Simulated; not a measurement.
# V_P in BP (F-43m), charge +1

Wanted: the geometry of V_P at charge +1 in BP (F-43m), and the states that it brings. We take a cell of 54 host atoms with 1 P taken out.

Program: an electronic-structure code. Level of theory: plane-wave PAW DFT, r2SCAN; relaxation and single points of a defect supercell at fixed charge in a uniform background. Results are calculated unless marked as measured.

**1. Starting point**

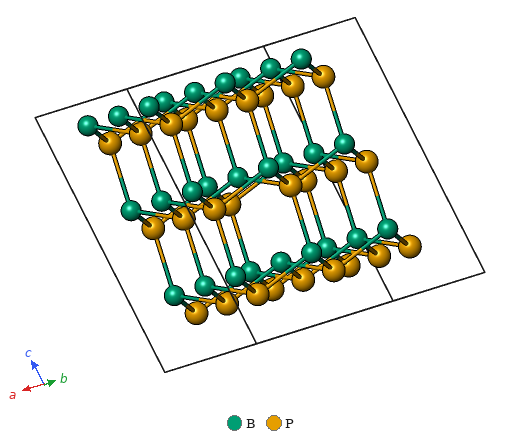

The starting structure, seen slightly off an axis (boron teal, phosphorus orange).

The cell holds 53 atoms: 27 B and 26 P. Its edges and angles: a = 9.623 Å, b = 9.623 Å, c = 9.623 Å, α = 60.0°, β = 60.0°, γ = 60.0°. It derives from BP (space group F-43m). Nearest the centre at fractional (0.250, 0.583, 0.583): B34 at 1.96 Å, B28 at 1.96 Å, B16 at 1.96 Å, B32 at 1.96 Å, P21 at 3.21 Å, P15 at 3.21 Å, P13 at 3.21 Å, P11 at 3.21 Å. The cell carries charge +1.

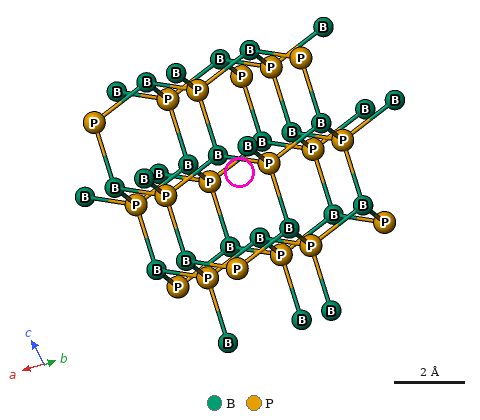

The atoms within 5 Å of the centre. A ring marks the centre wherever it is empty.

Coordinates:

```xyz
53
Lattice="0.0000 6.8046 6.8046 6.8046 0.0000 6.8046 6.8046 6.8046 0.0000" Properties=species:S:1:pos:R:3 pbc="T T T"
B     0.0000    0.0000    0.0000
P     3.4023    3.4023    3.4023
B     2.2682    2.2682    0.0000
P     5.6705    5.6705    3.4023
B     4.5364    4.5364    0.0000
P     7.9386    7.9386    3.4023
B     2.2682    0.0000    2.2682
P     5.6705    3.4023    5.6705
B     4.5364    2.2682    2.2682
B     6.8046    4.5364    2.2682
P    10.2068    7.9386    5.6705
B     4.5364    0.0000    4.5364
P     7.9386    3.4023    7.9386
B     6.8046    2.2682    4.5364
P    10.2068    5.6705    7.9386
B     9.0727    4.5364    4.5364
P    12.4750    7.9386    7.9386
B     0.0000    2.2682    2.2682
P     3.4023    5.6705    5.6705
B     2.2682    4.5364    2.2682
P     5.6705    7.9386    5.6705
B     4.5364    6.8046    2.2682
P     7.9386   10.2068    5.6705
B     2.2682    2.2682    4.5364
P     5.6705    5.6705    7.9386
B     4.5364    4.5364    4.5364
P     7.9386    7.9386    7.9386
B     6.8046    6.8046    4.5364
P    10.2068   10.2068    7.9386
B     4.5364    2.2682    6.8046
P     7.9386    5.6705   10.2068
B     6.8046    4.5364    6.8046
P    10.2068    7.9386   10.2068
B     9.0727    6.8046    6.8046
P    12.4750   10.2068   10.2068
B     0.0000    4.5364    4.5364
P     3.4023    7.9386    7.9386
B     2.2682    6.8046    4.5364
P     5.6705   10.2068    7.9386
B     4.5364    9.0727    4.5364
P     7.9386   12.4750    7.9386
B     2.2682    4.5364    6.8046
P     5.6705    7.9386   10.2068
B     4.5364    6.8046    6.8046
P     7.9386   10.2068   10.2068
B     6.8046    9.0727    6.8046
P    10.2068   12.4750   10.2068
B     4.5364    4.5364    9.0727
P     7.9386    7.9386   12.4750
B     6.8046    6.8046    9.0727
P    10.2068   10.2068   12.4750
B     9.0727    9.0727    9.0727
P    12.4750   12.4750   12.4750
```

The host's dielectric constants go in as inputs: 9.31 for the electrons alone, 9.42 with the ions, computed on the host (DFPT, PBEsol, on the r2SCAN cell), and a cell off the functional's own equilibrium shifts the ionic part.

The cell's shortest repeat is 9.6 Å.

**2. Relaxation, r2SCAN**

Each atom starts 0.05 Å or so off its site in a random direction: a symmetric start keeps its symmetry, and would miss off-centre moves and Jahn–Teller distortions. Forces are taken on a 2×2×2 shifted mesh. The cell holds 1 electron fewer than the neutral one, with a uniform background that keeps it neutral on the whole.

The input, qp1.relax/input.yaml:

```yaml
crystal:
  lattice:
    - [0.0, 2.26818541, 2.26818541]
    - [2.26818541, 0.0, 2.26818541]
    - [2.26818541, 2.26818541, 0.0]
  atoms:
    - { symbol: B, position: [0.0, 0.0, 0.0] }
    - { symbol: P, position: [0.75, 0.75, 0.75] }
  supercell: [3, 3, 3]
  defects: [{ vacancy: 9 }]
total_charge: 1
basis:
  ecutwfc: 500
  xc_grid: 2
hamiltonian:
  xc: r2scan
  pseudopotentials: { kind: paw, paw: { folder: soft_1 } }
kpoints:
  mp_grid: { grid: [2, 2, 2], shift: [0.5, 0.5, 0.5] }
scf:
  occupations: { method: fixed }
  max_iter: 60
output:
  forces: true
  charged_corrections: { epsilon: 9.31, static_epsilon: 9.42 }
relax:
  f_tol: 0.02
  max_steps: 80
  random_displacement: { amplitude: 0.05, seed: 3615 }
checkpoint:
  write: "../qp1.relax.run"
  compress: false
  write_wavefunctions: true
  write_every: 100000
```

Started as:

```
dft run input.yaml --threads 4 --pin off --max-ram 7536MiB --backend cpu --events-out ev --progress --plain --runs-dir out
```

Numbers of over 12 decimals in the logs are rounded to 6 here.

Output:

```text
[... repeated set-up lines and file paths are left out, and long positions are rounded to six places ...]
Engine: dft, x86_64-unknown-linux-gnu
Pseudopotentials: kind: paw
Pseudopotential: B, paw, valence charge 3, recommended cutoff 500 eV (meta_gga), soft_1/B.paw
Pseudopotential: P, paw, valence charge 5, recommended cutoff 500 eV (meta_gga), soft_1/P.paw
Functional definition: r2SCAN
  parameter k0 = 0.174
  parameter k1 = 0.065
  parameter a1 = 4.9479
  exchange = r2scan_x(k0 = k0, k1 = k1, a1 = a1)
  correlation = r2scan_c
Crystal: 53 atoms, lattice volume = 630.129 Å³
Basis set: ecut = 500 eV, 16049 PW (Γ), exchange–correlation on 144×144×144 points (8 copies of the dense FFT grid, shifted against one another)
Bands: 158, of which v1, the nominal top of the filled ones, is band 105 counted from 1 (104 counted from 0)
Symmetry: 1 space group operations
k-points: 4 of 8 (time reversal used)
Non-local potential: B, projectors of the file, l = 0: 2, l = 1: 2, l = 2: 1
Non-local potential: P, projectors of the file, l = 0: 2, l = 1: 2, l = 2: 1
PAW form: soft (Blöchl's): semilocal exchange-correlation on the pseudo side does not see the compensation charge
PAW frozen core: B, regenerated for the run's functional (the file was generated under x = pbe(κ = 0.804, μ = 0.219515), c = pbe(β = 0.066725))
PAW frozen core: P, regenerated for the run's functional (the file was generated under x = pbe(κ = 0.804, μ = 0.219515), c = pbe(β = 0.066725))
PAW one-centre angular grid: B, 302 points (default); XC on 223 of its mesh's 2233 points in the sphere
PAW one-centre angular grid: P, 302 points (default); XC on 160 Gauss nodes
Initial density: superposition of atomic densities (chi_scale 0.1, normalization cell, long waves kept (reshape's long-wave potential 0.02 eV rms))
Initial wavefunctions: pseudopotential atomic-orbital guess
Functional: x = r2scan, c = r2scan; τ floored in thin density (d = 2e-4 eV/Å³)
SCF iter   1: F=—  HF=-24003.354463 eV  |F-HF|=—  |Δ(HF+E_count)|=         —  Δρ=8.51e-2  dr2=4.94e1  dr2_τ=5.32e0  ethr=3.10e-3  ⟨swp⟩=6.0  Hψ=2500  notcnv=0  defer=195
preconditioner: auto → Resta (q_TF=auto, 2.272 Å⁻¹)  ε∞=4.5  [insulator: Δε(μ)=1.480 eV  Ē_g=11.516 eV  n_scr=136 (ndim 8)  ℏωp=21.4 eV  f_vac=0.000  ε∞_Penn≈4.5]
SCF iter   2: F=—  HF=-23994.303327 eV  |F-HF|=—  |Δ(HF+E_count)|=    9.05e0  Δρ=4.25e-2  dr2=1.08e1  dr2_τ=2.26e-1  ethr=3.10e-3  ⟨swp⟩=3.0  Hψ=1111  notcnv=0  defer=203
SCF iter   3: F=—  HF=-23993.237411 eV  |F-HF|=—  |Δ(HF+E_count)|=    1.07e0  Δρ=8.15e-3  dr2=4.53e-1  dr2_τ=1.77e-2  ethr=3.10e-3  ⟨swp⟩=3.0  Hψ=874  notcnv=0  defer=200
SCF iter   4: F=—  HF=-23993.264968 eV  |F-HF|=—  |Δ(HF+E_count)|=   2.76e-2  Δρ=1.44e-3  dr2=1.01e-2  dr2_τ=6.29e-4  ethr=2.16e-4  ⟨swp⟩=3.0  Hψ=869  notcnv=0  defer=204
SCF iter   5: F=—  HF=-23993.269484 eV  |F-HF|=—  |Δ(HF+E_count)|=   4.52e-3  Δρ=2.55e-4  dr2=7.01e-4  dr2_τ=3.63e-5  ethr=4.80e-6  ⟨swp⟩=3.2  Hψ=867  notcnv=0  defer=204
SCF iter   6: F=—  HF=-23993.269315 eV  |F-HF|=—  |Δ(HF+E_count)|=   1.69e-4  Δρ=6.26e-5  dr2=3.38e-5  dr2_τ=1.25e-6  ethr=3.34e-7  ⟨swp⟩=2.5  Hψ=1067  notcnv=0  defer=204
SCF iter   7: F=-23993.269316 eV  HF=-23993.269317 eV  |F-HF|=9.65e-7  |Δ(HF+E_count)|=   1.66e-6  Δρ=1.41e-5  dr2=1.97e-6  dr2_τ=9.24e-8  ethr=4.76e-9  ⟨swp⟩=5.0  Hψ=2055  notcnv=0
SCF 1 converged in 7 iterations: F = -23993.269316 eV  dr2 = 1.97e-6
  greatest PAW one-centre occupation: 0.764 electrons in one spin orbital (limit 2), on the P atom at site 48 (counted from 0), in its partial waves of l = 0
relax step   1: F+E_penalty+E_count = -23993.26931570 eV  Δ(F+E_penalty+E_count) = +0.000e0 eV  max|allowed force component| = 2.193e0 eV/Å  Δτ_max = 0.0000 Å  (7 SCF iters, dr2 threshold 1.00e-5 eV, accepted)
[... the SCF cycles and remarks between the steps are left out from here to the last step ...]
relax step   2: F+E_penalty+E_count = -23994.79656851 eV  Δ(F+E_penalty+E_count) = -1.527e0 eV  max|allowed force component| = 1.129e0 eV/Å  Δτ_max = 0.1464 Å  (5 SCF iters, dr2 threshold 1.00e-4 eV, accepted)
relax step   3: F+E_penalty+E_count = -23995.25633057 eV  Δ(F+E_penalty+E_count) = -4.598e-1 eV  max|allowed force component| = 7.504e-2 eV/Å  Δτ_max = 0.0585 Å  (5 SCF iters, dr2 threshold 7.96e-5 eV, accepted)
relax step   4: F+E_penalty+E_count = -23995.26046042 eV  Δ(F+E_penalty+E_count) = -4.130e-3 eV  max|allowed force component| = 2.237e-2 eV/Å  Δτ_max = 0.0254 Å  (6 SCF iters, accepted)
SCF iter   1: F=—  HF=-23995.260744 eV  |F-HF|=—  |Δ(HF+E_count)|=         —  Δρ=1.25e-4  dr2=1.13e-4  dr2_τ=3.84e-5  ethr=6.15e-7  ⟨swp⟩=5.0  Hψ=1267  notcnv=0  defer=203
SCF iter   2: F=—  HF=-23995.260752 eV  |F-HF|=—  |Δ(HF+E_count)|=   8.34e-6  Δρ=6.64e-5  dr2=2.41e-5  dr2_τ=3.01e-7  ethr=5.39e-8  ⟨swp⟩=2.2  Hψ=854  notcnv=0  defer=203
SCF iter   3: F=—  HF=-23995.260544 eV  |F-HF|=—  |Δ(HF+E_count)|=   2.08e-4  Δρ=1.42e-5  dr2=1.56e-6  dr2_τ=9.74e-8  ethr=1.15e-8  ⟨swp⟩=2.0  Hψ=735  notcnv=0  defer=203
SCF iter   4: F=—  HF=-23995.260544 eV  |F-HF|=—  |Δ(HF+E_count)|=   4.21e-9  Δρ=3.66e-6  dr2=1.19e-7  dr2_τ=4.11e-9  ethr=7.42e-10  ⟨swp⟩=2.8  Hψ=757  notcnv=0  defer=203
SCF iter   5: F=-23995.260544 eV  HF=-23995.260544 eV  |F-HF|=2.98e-10  |Δ(HF+E_count)|=   2.19e-8  Δρ=9.79e-7  dr2=9.62e-9  dr2_τ=3.74e-10  ethr=4.76e-11  ⟨swp⟩=5.0  Hψ=1853  notcnv=0
SCF 5 converged in 5 iterations: F = -23995.260544 eV  dr2 = 9.62e-9
relax step   5: F+E_penalty+E_count = -23995.26054400 eV  Δ(F+E_penalty+E_count) = -8.358e-5 eV  max|allowed force component| = 8.628e-3 eV/Å  Δτ_max = 0.0028 Å  (5 SCF iters, accepted)
NSCF: frozen V_eff on 4 k-points
the band table was solved once a step of the walk had ended and its energy, with any forces and stress, was formed, with the checks that follow a solve (3952 applications of the Hamiltonian). They found nothing against the state; [...]
iter 1 solved again at ethr=4.63e-12 eV; its pass at ethr=3.10e-3 eV (dr2=9.71e-9 eV) is discarded
SCF iter   1: F=—  HF=-23995.260544 eV  |F-HF|=—  |Δ(HF+E_count)|=         —  Δρ=9.80e-7  dr2=9.66e-9  dr2_τ=3.76e-10  ethr=4.63e-12  ⟨swp⟩=1.0  Hψ=1760  notcnv=0
SCF iter   2: F=-23995.260544 eV  HF=-23995.260544 eV  |F-HF|=1.04e-9  |Δ(HF+E_count)|=   1.52e-9  Δρ=6.18e-7  dr2=3.34e-9  dr2_τ=4.15e-11  ethr=4.60e-12  ⟨swp⟩=3.0  Hψ=1226  notcnv=0
SCF 6 converged in 2 iterations: F = -23995.260544 eV  dr2 = 3.34e-9
NSCF: frozen V_eff on 4 k-points
the band table was solved once a step of the walk had ended and its energy, with any forces and stress, was formed, with the checks that follow a solve (2436 applications of the Hamiltonian). They found nothing against the state; [...]
SCF converged after 2 iterations
Free energy (F): -23995.260544 eV
Harris-Foulkes:  -23995.260544 eV  (|F-HF|=1.04e-9)
Internal energy: -23995.260544 eV  (E = F + TS)
E sigma→0 (E₀):  -23995.260544 eV
Fermi energy:    8.399048 eV
--- Per-component energies (eV) ---
  E_band       = 424.146448
  E_kinetic    = 3157.287057
  E_local      = -1868.335577  (includes V_loc(G=0)·N_el)
  E_nonlocal   = 1018.688283
  E_hartree    = 553.839841
  E_xc         = -2655.289255
  E_vxc        = -2853.222525  (∫ρ·V_xc dr)
  E_paw        = -16864.978047  (= ΣΔE_a)
  E_vpaw       = -267.579734  (= ΣTr[D̂ρ^β])
  E_aug_tail   = 0.000007  (compensation charges beyond the density's cutoff)
  E_vtau       = 129.629784  (kinetic-family band-sum trace: ∫τ·v_τ [+ j·A + Jᵃ·Aᵃ] dr)
  E_ewald      = -7333.613016
  E_core_change = -2.859838  (= ΣΔE_core)
  E_smearing   = -0.000000  (= −TS)
  E_closure    = 0.000000  (closes the sum)
  E_deformation_potential = 15.860424  (in the stress; not in F)
  Σ components = -23995.260544   (vs F -23995.260544, Δ=0.00e0)
--- Forces (eV/Å), atoms counted from 1 ---
  atom   1  B      0.00376866    -0.00251817    -0.00400519
  atom   2  P      0.00176351    -0.00021839    -0.00116394
  [... 5 atoms left out ...]
  atom   8  P     -0.00065231     0.00086981    -0.00501943
  [... 2 atoms left out ...]
  atom  11  P      0.00183119     0.00163736    -0.00459988
  [... 1 atom left out ...]
  atom  13  P      0.00352702     0.00088241    -0.00128170
  [... 1 atom left out ...]
  atom  15  P      0.00034895    -0.00603089     0.00080134
  atom  16  B      0.00447848    -0.00157854    -0.00265291
  [... 4 atoms left out ...]
  atom  21  P     -0.00002905    -0.00140374     0.00500304
  [... 3 atoms left out ...]
  atom  25  P      0.00066636     0.00451365    -0.00179936
  [... 2 atoms left out ...]
  atom  28  B     -0.00046701     0.00141321    -0.00228344
  [... 3 atoms left out ...]
  atom  32  B     -0.00039568    -0.00383792     0.00267259
  [... 1 atom left out ...]
  atom  34  B      0.00039053     0.00099392    -0.00006486
  [... 19 atoms left out ...]
  max |Σ_I F_I| component: 3.98e-3 eV/Å
--- Charged-cell corrections in eV (Makov–Payne, q = +1.000 e, ε = 9.420) ---
  F (periodic)     = -23995.260544  (uncorrected; the corrections below are reported, never added to it)
  E_corr1          = +0.257494  (monopole, q²α_M/2εL)
  F Makov-Payne    = -23995.003050  (F + E_corr1; no measured alignment; for a localised charge, not one spread in a band: unchecked)
  no potential alignment in this run, which stands beside a crystal: run the host's input off dft write-host-input, and read the two finished runs by dft place-levels (neither reads a slab, a wire or a sheet, whose cell leaves a vacuum)
--- Band table (eV) ---
  k-point 0: bands = ["-7.2093", "-6.2005", "-5.5899", "-5.5898", [... 150 left out ...] "14.9044", "15.1426", "15.5070", "15.5071"]
  k-point 1: bands = ["-6.8742", "-6.5286", "-6.1818", "-5.9055", [... 150 left out ...] "15.1671", "15.2190", "15.3289", "15.3312"]
  [... further k-points left out ...]
--- Relaxed structure (5 steps of the walk, 5 accepted, 0 SCFs on fresh bases) ---
  F+E_penalty+E_count = -23995.26054400 eV   max|allowed force component| = 8.628e-3 eV/Å
  atoms:
    - { symbol: B, position: [0.000575, -0.000429, -0.000169] }
    - { symbol: P, position: [0.250515, 0.249525, 0.249790] }
    [... 5 atoms left out ...]
    - { symbol: P, position: [0.249276, 0.581332, 0.252519] }
    [... 2 atoms left out ...]
    - { symbol: P, position: [0.249436, 0.581483, 0.916249] }
    [... 1 atom left out ...]
    - { symbol: P, position: [0.249379, 0.916465, 0.252187] }
    [... 1 atom left out ...]
    - { symbol: P, position: [0.249436, 0.916001, 0.581763] }
    - { symbol: B, position: [-0.023392, 0.674226, 0.674470] }
    [... 4 atoms left out ...]
    - { symbol: P, position: [0.584411, 0.251914, 0.581702] }
    [... 3 atoms left out ...]
    - { symbol: P, position: [0.584424, 0.581427, 0.252178] }
    [... 2 atoms left out ...]
    - { symbol: B, position: [0.342189, 0.308622, 0.674507] }
    [... 3 atoms left out ...]
    - { symbol: B, position: [0.342194, 0.674220, 0.308904] }
    [... 1 atom left out ...]
    - { symbol: B, position: [0.341363, 0.673428, 0.673677] }
    [... 19 atoms left out ...]
```

Elapsed: 2.3 min, on 4 threads of Intel Xeon Platinum 8259CL at 2.50GHz (Skylake/Cascade Lake), shared host; peak memory 3 GiB; 8.2 min of CPU time.

Step by step:

```csv
step,energy less that of the first step (eV),largest force component (eV/Å)
1,0.0000,2.1930
2,-1.5273,1.1286
3,-1.9870,0.0750
4,-1.9911,0.0224
5,-1.9912,0.0086
```

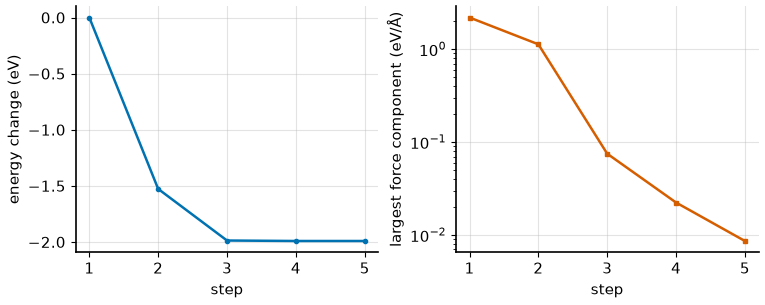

Energy and largest force along the relaxation.

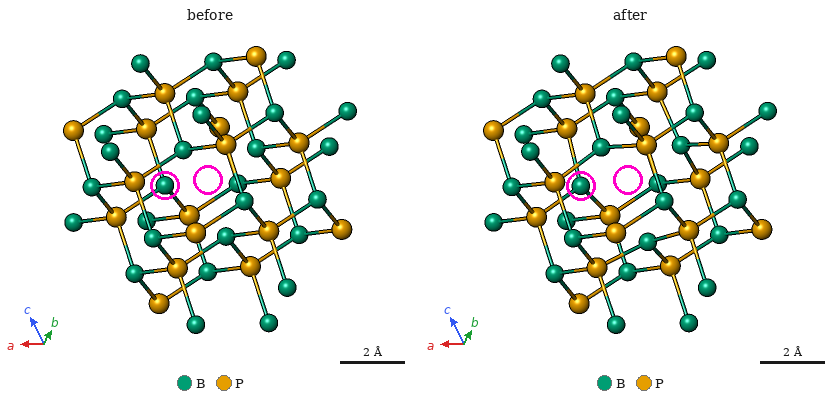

Before and after: the atoms that start within 5 Å of the centre. B28, which moves most, is ringed if it is among them. A ring with no atom in it marks the empty centre.

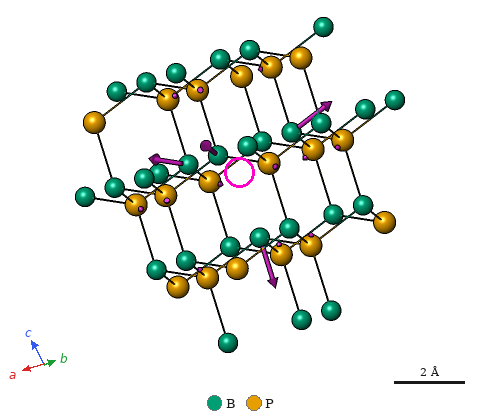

Displacements in the relaxation from the typed sites near the centre, exaggerated, the mean shift taken out; the longest in the cell stands for 0.19 Å. A ring marks the centre wherever it is empty.

The atoms that moved most (Å, from the sites as typed, ahead of the random displacement, the mean shift of all atoms taken out):

```csv
atom,dx,dy,dz,length
B28,-0.109,0.110,-0.109,0.190
B32,-0.109,-0.109,0.110,0.190
B16,0.110,-0.109,-0.109,0.190
B34,0.099,0.099,0.099,0.172
P4,0.009,-0.020,0.009,0.024
P45,-0.020,0.009,0.009,0.024
P8,0.009,0.009,-0.020,0.024
P27,-0.018,-0.010,-0.010,0.023
```

The largest force component ends at 0.0086 eV/Å, within the tolerance of 0.02 eV/Å. The energy fell by 1.99 eV, counted from the randomly displaced start.

Neighbours of the ideal centre at the end:

```csv
atom,distance (Å)
B34,2.136
B16,2.148
B32,2.156
B28,2.158
P15,3.191
P51,3.192
P45,3.192
P11,3.192
P47,3.193
P13,3.196
P8,3.197
P27,3.197
P4,3.198
P6,3.199
P25,3.203
P21,3.204
```

[end of part 1 of 2]

[Logs are printed without paths, hosts, clocks, repeated set-up lines and the standing remarks that a program may print on its own settings, such as how far it seeks lower states.]

[Hosts, paths, dates, database ids (printed as entryN), source tags and the programs' standing remarks are cut or masked in the printed files.]

[A defect's name tells the site on which it was built; relaxed atoms can leave that site.]

[For some hosts the program warned that the k-mesh of the response run may be too coarse for force constants and the static dielectric constant; such warnings are not shown here.]
